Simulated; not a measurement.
# GaP (F-43m): pressure against volume, fitted and tested on a withheld row

System: GaP (F-43m), 1 P and 1 Ga in the cell. From the study “Phonons of GaP (F-43m) against volume”.

Method: DFT LDA, scalar-relativistic, plane waves, PAW; PAW set soft_1. Settings shared by all rows: cutoff 420 eV. The PAW files were made for PBE; the program adapts parts of them to the functional of the run, but their partial waves stay those of PBE, an approximation that was not tested in this session. Only the zone centre was solved, so an instability at another wavevector cannot show here.

Each row is one cell with its response, relaxed at fixed volume as far as symmetry leaves anything free; energies are extrapolated to zero smearing, and E0 is that at rest; shape and atoms are relaxed in each cell where symmetry leaves them free.

Computed values, one withheld:

```csv
volume (Å³/atom),pressure (GPa)
17.63,11.98
18.022,9.04
18.414,?
18.806,4.03
19.197,1.91
19.393,0.93
19.589,0.00
19.981,-1.70
20.373,-3.23
20.765,-4.60
```

**Question.** What pressure should the row at volume = 18.414 Å³/atom hold? Fit a suitable law to the other rows.

**Law.** The bulk modulus is B = −dP/d ln V, and it changes with volume, so the pressure is fitted as a parabola in u = ln(V/19.393). In symbols, P = c0 + c1 u + c2 u², with pressure in GPa.

**Fit.** Least squares on 9 rows gives c0 = 0.92502, c1 = -95.1864 and c2 = 215.668.

```csv
volume (Å³/atom),u,computed,fit,computed − fit
17.63,-0.09531,11.98,11.956,0.024
18.022,-0.073319,9.04,9.063,-0.023
18.806,-0.030736,4.03,4.054,-0.024
19.197,-0.010158,1.91,1.914,-0.004
19.393,0,0.93,0.925,0.005
19.589,0.010056,0.00,-0.010,0.010
19.981,0.02987,-1.70,-1.726,0.026
20.373,0.049298,-3.23,-3.243,0.013
20.765,0.068357,-4.60,-4.574,-0.026
```

At V = 19.393, where u = 0, the slope gives B = −dP/d ln V = 95.2 GPa. The fit crosses zero pressure at u = 0.00994, V = 19.59 Å³/atom.

**Prediction.** At volume = 18.414 Å³/atom, u = -0.051801, so the law predicts 6.434 GPa. The computed value is 6.40 GPa, 0.034 below the prediction (0.5 % of it). The row lies between fitted rows, so this is an interpolation. The miss is 1.8 times the rms residual of the fit, 0.019.

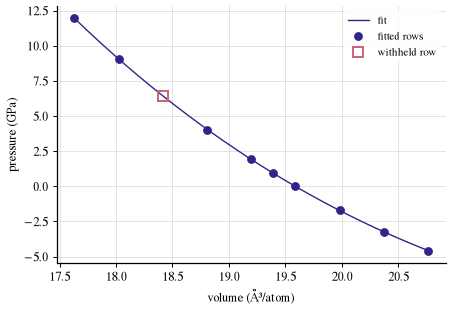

The rows, the fitted law and the withheld row.

Measured cost of this study's runs, whether or not they are used above (LDA, GaP, 2 atoms, cutoff 420 eV), all on 4 threads of Arm Neoverse V1, shared host:

| run | k-mesh | runs | wall time |
| --- | --- | --- | --- |
| cell relaxation | 8×8×8 | 1 | 2.9 s |
| cell relaxation | 12×12×12 | 1 | 2.8 s |
| DFPT phonons and Raman tensors | 12×12×12 | 1 | 1.8 min |
| SCF | 12×12×12 | 9 | 1.1 to 1.2 s each |
| DFPT phonons | 12×12×12 | 9 | 30 to 33 s each |

[Logs are printed without paths, hosts, clocks, repeated set-up lines and the standing remarks that a program may print on its own settings, such as how far it seeks lower states.]

[Hosts, paths, dates, database ids (printed as entryN), source tags and the programs' standing remarks are cut or masked in the printed files.]
